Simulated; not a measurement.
C: single-point calculation (part 1 of 3)

- system: C (slab, 16 atoms in the cell)
- method: DFT LDA, scalar-relativistic, plane waves, PAW, spin-polarised

The structure derives from a Materials Project entry. It belongs to a series of runs on one base structure; here: the slab alone at its places under the adsorbate. Figures and captions count atoms from 1; the log counts them from 0 in places.

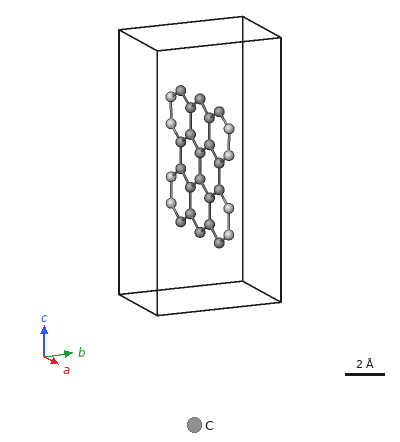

*The structure as given in the input (ball-and-stick view of the cell of the calculation, with the vacuum cut short, seen slightly off an axis; neighbours outside the cell are drawn fainter). An atom can appear more than once, as a periodic image.*

## The input
```yaml
crystal:
  lattice:
    - [4.91234032, 0.0, 0.0]
    - [0.0, 8.52380336, 0.0]
    - [0.0, 0.0, 26.4503524755]
  atoms:
    - { symbol: C, position: [0.5, 0.0, 0.3213567762], spin: -0.47 }
    - { symbol: C, position: [1.0, 0.0, 0.3213567762], spin: -0.46 }
    - { symbol: C, position: [0.25, 0.0, 0.3481630465] }
    - { symbol: C, position: [0.75, 0.0, 0.3481630465] }
    - { symbol: C, position: [0.25, 0.0, 0.4017755776] }
    - { symbol: C, position: [0.75, 0.0, 0.4017755776] }
    - { symbol: C, position: [0.0, 0.0, 0.4285818478] }
    - { symbol: C, position: [0.5, 0.0, 0.4285818478] }
    - { symbol: C, position: [0.5, 0.0, 0.4819098112] }
    - { symbol: C, position: [1.0, 0.0, 0.4823790035] }
    - { symbol: C, position: [0.2524463303, 0.0, 0.5085365746] }
    - { symbol: C, position: [0.7475536697, 0.0, 0.5085365746] }
    - { symbol: C, position: [0.2568432776, 0.0, 0.5626434791] }
    - { symbol: C, position: [0.7431567224, 0.0, 0.5626434791] }
    - { symbol: C, position: [0.0, 0.0, 0.5860934075] }
    - { symbol: C, position: [0.5, 0.0, 0.5907708514] }
basis:
  ecutwfc: 600.0
  fft_grid_basis: typed
kpoints:
  mp_grid: { grid: [5, 3, 1] }
hamiltonian:
  xc: lda
  pseudopotentials: { kind: paw }
scf:
  occupations: { method: gaussian, width: 0.1 }
output:
  forces: true
  eigenvalues: true
  populations: true
  write_density: true
  volumetric_format: npy
efield:
  axis: 3
  dipole_correction: true
  ramp_width: 0.04
magnetization:
  spin_polarized: true
```

Hardware: 4 threads of Arm Neoverse V2, 128 GiB of memory available, shared host.

Run as:
```bash
dft run input.yaml --threads 4 --pin off --max-ram 8847MiB --backend cpu --events-out ev --progress --plain --runs-dir out
```

## Log
```
Engine: dft, aarch64-unknown-linux-gnu
Pseudopotentials: kind: paw
Pseudopotential: C, paw, valence charge 4, recommended cutoff 420 eV (normal), C.paw
Functional definition: SPW92
  exchange = slater_x
  correlation = pw_c
Crystal: 16 atoms, lattice volume = 1107.524 Å³
Basis set: ecut = 600 eV, 36901 PW (Γ)
Bands: 49, of which v1, the nominal top of the filled ones, is band 32 counted from 1 (31 counted from 0)
Symmetry: 4 space group operations
k-points: 6 of 15
Non-local potential: C, projectors of the file, l = 0: 2, l = 1: 2, l = 2: 1
PAW form: soft (Blöchl's): semilocal exchange-correlation on the pseudo side does not see the compensation charge
PAW frozen core: C, regenerated for the run's functional, and the local potential with it (the file was generated under x = pbe(κ = 0.804, μ = 0.2195149727645171), c = pbe(β = 0.06672455060314922))
PAW one-centre angular grid: C, 110 points (default); XC on 64 Gauss nodes
Initial density: superposition of atomic densities (neutral atoms: chi_scale 0, normalization atom)
Starting moments: Σ|m| = 0.93 μB on 2 of 16 sites
Initial wavefunctions: pseudopotential atomic-orbital guess
Functional: x = slater, c = lda
```

Cost: the LDA single point behind this (16 atoms in its input) took 2 min on 4 threads of Arm Neoverse V2. The machine was shared, and the program was a development build.
